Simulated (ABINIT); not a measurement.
Al₂Pt: elastic calculation (part 1 of 3)

System: Al₂Pt (Fm-3m, 3 atoms in the cell).
Method: Kohn-Sham DFT of a periodic cell, PBE, SPMS NC PBE v1.0, no spin polarisation (ABINIT 10.8.3).

The structure derives from an entry of the Crystallography Open Database.

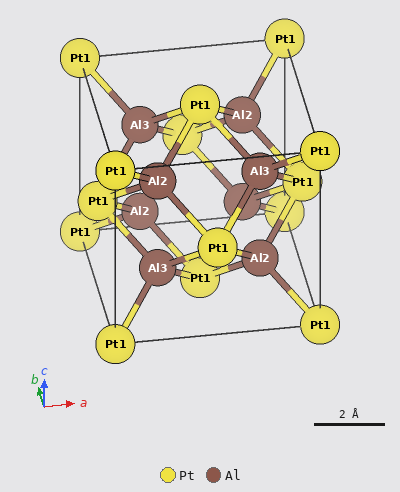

The structure as given in the input (ball-and-stick view of the cell 4 times as large as that of the calculation, set on its symmetry axes, seen at an oblique angle; atoms are numbered from 1 in the order of the input). An atom can appear more than once, as a periodic image. Near neighbours in the periodic cell (some may lie outside the picture): Pt has 8 Al at 2.57 Å; Al has 4 Pt at 2.57 Å.

**The input**
```
# Datasets
ndtset 2

# Pseudopotentials
pp_dirpath "./"
pseudos "78_Pt_18_2.2_2.4_pbe_n_v1.0.psp8, 13_Al_3_1.9_1.9_pbe_n_v1.0.psp8"

# Structure
acell 3*1.0 Angstrom
rprim
     0.0000000000     2.9722320600     2.9722320600
     2.9722320600     0.0000000000     2.9722320600
     2.9722320600     2.9722320600     0.0000000000
ntypat 2
znucl 78 13
natom 3
typat 1 2 2
chkprim 0
chksymtnons 0
tolsym 1.0e-6
xred
            0.0            0.0            0.0
            3/4            3/4            3/4
            1/4            1/4            1/4

# Plane-wave basis
ecut 22.0
ecutsm 0.5

# k points
ngkpt 12 12 12
nshiftk 1
shiftk 0.0 0.0 0.0

# Exchange and correlation
ixc 11

# Bands and occupations
nband 20
occopt 7
tsmear 0.136 eV

# SCF cycle
nstep 80

# Output
prteig 0
prtebands 0
prtwf 0
prtden 0
prtpot 0

# Dataset 1: ground state
kptopt1 1
tolvrs1 1.0e-15
prtwf1 1
tolwfr1 1.0e-14
nbdbuf1 4
nline1 6

# Dataset 2: response at q = 0 to atomic displacements, strain
rfphon2 1
rfstrs2 3
rfatpol2 1 3
rfdir2 1 1 1
getwfk2 1
kptopt2 2
nqpt2 1
qpt2 0.0 0.0 0.0
tolvrs2 1.0e-8
```

**File mrgddb.in**
```
merged_DDB
Al2Pt
2
runo_DS1_DDB
runo_DS2_DDB
```

**File anaddb.abi**
```
ddb_filepath "merged_DDB"
output_file "anaddb.abo"
outdata_prefix "ana"
asr 1
chneut 0
dipdip 0
dieflag 0
enunit 0
elaflag 3
instrflag 1
eivec 1
nph1l 1
qph1l 0.0 0.0 0.0 1.0
```

Launched with:
```bash
mpirun --bind-to none -np 4 abinit run.abi > log 2>&1
mrgddb < mrgddb.in > mrgddb.log 2>&1
anaddb anaddb.abi > anaddb.log 2>&1
```

**Output**
```
.Version 10.8.3 of ABINIT
 DATASET    1 : space group Fm -3 m (#225); Bravais cF (face-center cubic)
================================================================================
 Values of the parameters that define the memory need for DATASET  1.
     intxc =       0    ionmov =       0      iscf =       7    lmnmax =       8
     lnmax =       8     mgfft =      36  mpssoang =       4    mqgrid =    3001
     natom =       3  nloc_mem =       1    nspden =       1   nspinor =       1
    nsppol =       1      nsym =      48    n1xccc =    2501    ntypat =       2
    occopt =       7   xclevel =       2
       mpw =        1768          nfft =       46656          nkpt =          72
================================================================================
================================================================================

 DATASET    2 : space group Fm -3 m (#225); Bravais cF (face-center cubic)
================================================================================
 Values of the parameters that define the memory need for DATASET  2 (RF).
     intxc =       0      iscf =       7    lmnmax =       8     lnmax =       8
     mgfft =      36  mpssoang =       4    mqgrid =    3001     natom =       3
  nloc_mem =       1    nspden =       1   nspinor =       1    nsppol =       1
      nsym =      48    n1xccc =    2501    ntypat =       2    occopt =       7
   xclevel =       2
      nfft =       46656          nkpt =         868
================================================================================
================================================================================

--------------------------------------------------------------------------------
------------- Echo of variables that govern the present computation ------------
--------------------------------------------------------------------------------
 -outvars: echo values of preprocessed input variables --------
            acell      1.8897261259E+00  1.8897261259E+00  1.8897261259E+00 Bohr
              amu      1.95080000E+02  2.69815390E+01
          chkprim           0
      chksymtnons           0
             ecut      2.20000000E+01 Hartree
           ecutsm      5.00000000E-01 Hartree
           getwfk1          0
           getwfk2          1
                       outvar_i_n : Printing only first  50 k-points.
              ixc          11
           jdtset        1    2
                       outvar_i_n : Printing only first  50 k-points.
           kptopt1          1
           kptopt2          2
         kptrlatt       12    0    0      0   12    0      0    0   12
          kptrlen      9.53186374E+01
            natom           3
            nband1         20
            nband2         20
           nbdbuf1          4
           nbdbuf2          2
           ndtset           2
            ngfft          36      36      36
             nkpt1         72
             nkpt2        868
            nline1          6
            nline2          4
             nqpt1          0
             nqpt2          1
            nstep          80
             nsym          48
           ntypat           2
                       prtocc : prtvol=0, do not print more k-points.
                       prtocc : prtvol=0, do not print more k-points.
           occopt           7
        optdriver1          0
        optdriver2          1
           prtden           0
        prtebands           0
           prteig           0
            prtwf1          1
            prtwf2          0
           rfphon1          0
           rfphon2          1
           rfstrs1          0
           rfstrs2          3
            rprim      0.0000000000E+00  2.9722320600E+00  2.9722320600E+00
                       2.9722320600E+00  0.0000000000E+00  2.9722320600E+00
                       2.9722320600E+00  2.9722320600E+00  0.0000000000E+00
          spgroup         225
           tolsym      1.00000000E-06
           tolvrs1     1.00000000E-15
           tolvrs2     1.00000000E-08
           tolwfr1     1.00000000E-14
           tolwfr2     0.00000000E+00
           tsmear      4.99790782E-03 Hartree
            typat      1  2  2
                       outvars : Printing only first  50 k-points.
           xangst      0.0000000000E+00  0.0000000000E+00  0.0000000000E+00
                       4.4583480900E+00  4.4583480900E+00  4.4583480900E+00
                       1.4861160300E+00  1.4861160300E+00  1.4861160300E+00
            xcart      0.0000000000E+00  0.0000000000E+00  0.0000000000E+00
                       8.4250568641E+00  8.4250568641E+00  8.4250568641E+00
                       2.8083522880E+00  2.8083522880E+00  2.8083522880E+00
             xred      0.0000000000E+00  0.0000000000E+00  0.0000000000E+00
                       7.5000000000E-01  7.5000000000E-01  7.5000000000E-01
                       2.5000000000E-01  2.5000000000E-01  2.5000000000E-01
            znucl       78.00000   13.00000

================================================================================

 chkinp: Checking input parameters for consistency, jdtset=   1.

 chkinp: Checking input parameters for consistency, jdtset=   2.

================================================================================
== DATASET  1 ==================================================================

--- !DatasetInfo
iteration_state: {dtset: 1, }
dimensions: {natom: 3, nkpt: 72, mband: 20, nsppol: 1, nspinor: 1, nspden: 1, mpw: 1768, }
cutoff_energies: {ecut:  22.0, pawecutdg:  -1.0, }
electrons: {nelect:   2.40000000E+01, charge:   0.00000000E+00, occopt:   7.00000000E+00, tsmear:   4.99790782E-03, }
meta: {optdriver: 0, ionmov: 0, optcell: 0, iscf: 7, paral_kgb: 0, }
...

 Exchange-correlation functional for the present dataset will be:
  GGA: Perdew-Burke-Ernzerhof functional - ixc=11
  J.P.Perdew, K.Burke, M.Ernzerhof, PRL 77, 3865 (1996)

 Real(R)+Recip(G) space primitive vectors, cartesian coordinates (Bohr,Bohr^-1):
 R(1)=  0.0000000  5.6167046  5.6167046  G(1)= -0.0890202  0.0890202  0.0890202
 R(2)=  5.6167046  0.0000000  5.6167046  G(2)=  0.0890202 -0.0890202  0.0890202
 R(3)=  5.6167046  5.6167046  0.0000000  G(3)=  0.0890202  0.0890202 -0.0890202
 Unit cell volume ucvol=  3.5438452E+02 bohr^3
 Angles (23,13,12)=  6.00000000E+01  6.00000000E+01  6.00000000E+01 degrees

 getcut: wavevector=  0.0000  0.0000  0.0000  ngfft=  36  36  36
         ecut(hartree)=     22.000   => boxcut(ratio)=   2.14649

--- Pseudopotential description ------------------------------------------------
- pspini: atom type   1  psp file is ./78_Pt_18_2.2_2.4_pbe_n_v1.0.psp8
  78.00000  18.00000    220801                znucl, zion, pspdat
    8   11    3    4       500   0.00000      pspcod,pspxc,lmax,lloc,mmax,r2well
    4.99000000000000    5.00000000000000    0.00000000000000   rchrg,fchrg,qchrg
     nproj     2     2     2     2
     extension_switch     1

- pspini: atom type   2  psp file is ./13_Al_3_1.9_1.9_pbe_n_v1.0.psp8
  13.00000   3.00000    220721                znucl, zion, pspdat
    8   11    2    4       600   0.00000      pspcod,pspxc,lmax,lloc,mmax,r2well
    5.99000000000000    5.00000000000000    0.00000000000000   rchrg,fchrg,qchrg
     nproj     2     2     2
     extension_switch     1

   1.42847174E+03                                ecore*ucvol(ha*bohr**3)
--------------------------------------------------------------------------------

================================================================================

--- !BeginCycle
iteration_state: {dtset: 1, }
solver: {iscf: 7, nstep: 80, nline: 6, wfoptalg: 0, }
tolerances: {tolwfr: 1.00E-14, tolvrs: 1.00E-15, }
...

     iter   Etot(hartree)      deltaE(h)  residm     vres2
 ETOT  1  -133.98883801298    -1.340E+02 2.951E-02 1.255E+02
 ETOT  2  -133.97835076518     1.049E-02 8.524E-06 2.572E+02
 ETOT  3  -134.05682402059    -7.847E-02 8.054E-04 1.342E+00
 ETOT  4  -134.05719409039    -3.701E-04 7.018E-06 7.207E-02
 ETOT  5  -134.05721319779    -1.911E-05 2.116E-07 1.341E-03
 ETOT  6  -134.05721338595    -1.882E-07 1.027E-08 1.636E-04
 ETOT  7  -134.05721343633    -5.038E-08 8.145E-10 8.392E-06
 ETOT  8  -134.05721343855    -2.222E-09 2.250E-11 1.316E-07
 ETOT  9  -134.05721343860    -4.505E-11 4.292E-13 6.355E-11
 ETOT 10  -134.05721343860    -3.496E-12 9.055E-15 1.132E-11
 ETOT 11  -134.05721343860     3.354E-12 9.127E-15 5.046E-13
 ETOT 12  -134.05721343859     4.547E-12 9.177E-15 3.700E-15
 ETOT 13  -134.05721343859    -2.018E-12 9.187E-15 9.762E-16

 At SCF step   13  max residual=  9.19E-15 < tolwfr=  1.00E-14 AND vres2   =  9.76E-16 < tolvrs=  1.00E-15 =>converged.

 Cartesian components of stress tensor (hartree/bohr^3)
  sigma(1 1)= -2.55785774E-06  sigma(3 2)=  0.00000000E+00
  sigma(2 2)= -2.55785774E-06  sigma(3 1)=  0.00000000E+00
  sigma(3 3)= -2.55785774E-06  sigma(2 1)=  0.00000000E+00

--- !ResultsGS
iteration_state: {dtset: 1, }
comment   : Summary of ground state results
lattice_vectors:
- [  0.0000000,   5.6167046,   5.6167046, ]
- [  5.6167046,   0.0000000,   5.6167046, ]
- [  5.6167046,   5.6167046,   0.0000000, ]
lattice_lengths: [   7.94322,    7.94322,    7.94322, ]
lattice_angles: [ 60.000,  60.000,  60.000, ] # degrees, (23, 13, 12)
lattice_volume:   3.5438452E+02
convergence: {deltae: -2.018E-12, res2:  9.762E-16, residm:  9.187E-15, diffor: null, }
etotal    :  -1.34057213E+02
entropy   :   0.00000000E+00
fermie    :   2.44289880E-01
cartesian_stress_tensor: # hartree/bohr^3
- [ -2.55785774E-06,   0.00000000E+00,   0.00000000E+00, ]
- [  0.00000000E+00,  -2.55785774E-06,   0.00000000E+00, ]
- [  0.00000000E+00,   0.00000000E+00,  -2.55785774E-06, ]
pressure_GPa:   7.5255E-02
xred      :
- [  0.0000E+00,   0.0000E+00,   0.0000E+00, Pt]
- [  7.5000E-01,   7.5000E-01,   7.5000E-01, Al]
- [  2.5000E-01,   2.5000E-01,   2.5000E-01, Al]
cartesian_forces: # hartree/bohr
- [ -0.00000000E+00,  -0.00000000E+00,  -0.00000000E+00, ]
- [ -2.99624672E-30,   4.49437008E-30,  -2.99624672E-30, ]
- [  2.99624672E-30,  -4.49437008E-30,   2.99624672E-30, ]
force_length_stats: {min:   0.00000000E+00, max:   6.17692085E-30, mean:   4.11794723E-30, }
...

 Integrated electronic density in atomic spheres:
 ------------------------------------------------
 Atom  Sphere_radius  Integrated_density
    1        2.00000         14.54742396
    2        2.00000          0.88665930
    3        2.00000          0.88665930
================================================================================

 ----iterations are completed or convergence reached----

 Mean square residual over all n,k,spin=   48.012E-17; max=  91.870E-16
 reduced coordinates (array xred) for    3 atoms
       0.000000000000      0.000000000000      0.000000000000
       0.750000000000      0.750000000000      0.750000000000
       0.250000000000      0.250000000000      0.250000000000
 rms dE/dt=  1.6829E-29; max dE/dt=  3.3658E-29; dE/dt below (all hartree)
    1       0.000000000000      0.000000000000      0.000000000000
    2      -0.000000000000      0.000000000000     -0.000000000000
    3       0.000000000000     -0.000000000000      0.000000000000

 cartesian coordinates (angstrom) at end:
    1      0.00000000000000     0.00000000000000     0.00000000000000
    2      4.45834809000000     4.45834809000000     4.45834809000000
    3      1.48611603000000     1.48611603000000     1.48611603000000

 cartesian forces (hartree/bohr) at end:
    1     -0.00000000000000    -0.00000000000000    -0.00000000000000
    2     -0.00000000000000     0.00000000000000    -0.00000000000000
    3      0.00000000000000    -0.00000000000000     0.00000000000000
 frms,max,avg= 2.9118284E-30 4.4943701E-30   0.000E+00  0.000E+00  0.000E+00 h/b

 cartesian forces (eV/Angstrom) at end:
    1     -0.00000000000000    -0.00000000000000    -0.00000000000000
    2     -0.00000000000000     0.00000000000000    -0.00000000000000
    3      0.00000000000000    -0.00000000000000     0.00000000000000
 frms,max,avg= 1.4973224E-28 2.3110980E-28   0.000E+00  0.000E+00  0.000E+00 e/A
 length scales=  1.889726125908  1.889726125908  1.889726125908 bohr
              =  1.000000000000  1.000000000000  1.000000000000 angstroms
 Fermi (or HOMO) energy (hartree) =   0.24429   Average Vxc (hartree)=  -0.39516
 Eigenvalues (hartree) for nkpt=  72  k points:
 kpt#   1, nband= 20, wtk=  0.00058, kpt=  0.0000  0.0000  0.0000 (reduced coord)
  -3.38853   -1.70672   -1.70672   -1.70672   -0.12816    0.06106    0.06106    0.06106
   0.11042    0.11042    0.34756    0.38339    0.38339    0.38339    0.43884    0.43884
   0.43884    0.47419    0.47419    0.47419
      occupation numbers for kpt#   1
   2.00000    2.00000    2.00000    2.00000    2.00000    2.00000    2.00000    2.00000
   2.00000    2.00000    0.00000    0.00000    0.00000    0.00000    0.00000    0.00000
   0.00000    0.00000    0.00000    0.00000
 prteigrs : prtvol=0 or 1, do not print more k-points.

--- !EnergyTerms
iteration_state     : {dtset: 1, }
comment             : Components of total free energy in Hartree
kinetic             :  3.76309197823122E+01
hartree             :  3.85648104471474E+01
xc                  : -2.47088838853984E+01
Ewald energy        : -7.83758593210920E+01
psp_core            :  4.03085254772646E+00
local_psp           : -1.09986083278978E+02
non_local_psp       : -1.21256006075763E+00
internal            : -1.34056803769040E+02
'-kT*entropy'       : -4.09669553529123E-04
total_energy        : -1.34057213438593E+02
total_energy_eV     : -3.64788261393747E+03
band_energy         : -1.55909384994372E+01
...

 Cartesian components of stress tensor (hartree/bohr^3)
  sigma(1 1)= -2.55785774E-06  sigma(3 2)=  0.00000000E+00
  sigma(2 2)= -2.55785774E-06  sigma(3 1)=  0.00000000E+00
  sigma(3 3)= -2.55785774E-06  sigma(2 1)=  0.00000000E+00

-Cartesian components of stress tensor (GPa)         [Pressure=  7.5255E-02 GPa]
- sigma(1 1)= -7.52547730E-02  sigma(3 2)=  0.00000000E+00
- sigma(2 2)= -7.52547730E-02  sigma(3 1)=  0.00000000E+00
- sigma(3 3)= -7.52547730E-02  sigma(2 1)=  0.00000000E+00

================================================================================
== DATASET  2 ==================================================================

--- !DatasetInfo
iteration_state: {dtset: 2, }
dimensions: {natom: 3, nkpt: 868, mband: 20, nsppol: 1, nspinor: 1, nspden: 1, mpw: 1807, }
cutoff_energies: {ecut:  22.0, pawecutdg:  -1.0, }
electrons: {nelect:   2.40000000E+01, charge:   0.00000000E+00, occopt:   7.00000000E+00, tsmear:   4.99790782E-03, }
meta: {optdriver: 1, rfphon: 1, rfstrs: 3, }
...

 mkfilename : getwfk/=0, take file _WFK from output of DATASET   1.

 Exchange-correlation functional for the present dataset will be:
  GGA: Perdew-Burke-Ernzerhof functional - ixc=11
  J.P.Perdew, K.Burke, M.Ernzerhof, PRL 77, 3865 (1996)

 Real(R)+Recip(G) space primitive vectors, cartesian coordinates (Bohr,Bohr^-1):
 R(1)=  0.0000000  5.6167046  5.6167046  G(1)= -0.0890202  0.0890202  0.0890202
 R(2)=  5.6167046  0.0000000  5.6167046  G(2)=  0.0890202 -0.0890202  0.0890202
 R(3)=  5.6167046  5.6167046  0.0000000  G(3)=  0.0890202  0.0890202 -0.0890202
 Unit cell volume ucvol=  3.5438452E+02 bohr^3
 Angles (23,13,12)=  6.00000000E+01  6.00000000E+01  6.00000000E+01 degrees
 setup1 : take into account q-point for computing boxcut.

 getcut: wavevector=  0.0000  0.0000  0.0000  ngfft=  36  36  36
         ecut(hartree)=     22.000   => boxcut(ratio)=   2.14649
--------------------------------------------------------------------------------

 symkchk : k-point set has full space-group symmetry.

 ==>  initialize data related to q vector <==

 The list of irreducible perturbations for this q vector is:
    1)    idir= 1    ipert=   1
    2)    idir= 1    ipert=   2
    3)    idir= 1    ipert=   6
    4)    idir= 2    ipert=   6
    5)    idir= 3    ipert=   6
    6)    idir= 1    ipert=   7
    7)    idir= 2    ipert=   7
    8)    idir= 3    ipert=   7

================================================================================

 The perturbation idir=   2  ipert=   1 is
 symmetric of a previously calculated perturbation.
 So, its SCF calculation is not needed.

 The perturbation idir=   3  ipert=   1 is
 symmetric of a previously calculated perturbation.
 So, its SCF calculation is not needed.

 The perturbation idir=   2  ipert=   2 is
 symmetric of a previously calculated perturbation.
 So, its SCF calculation is not needed.

 The perturbation idir=   3  ipert=   2 is
 symmetric of a previously calculated perturbation.
 So, its SCF calculation is not needed.
```

The PBE elastic-constant run behind this (3 atoms in its input) needed 12 min of wall time on 4 MPI ranks of Arm Neoverse V2. The host was shared, so the time is rough.
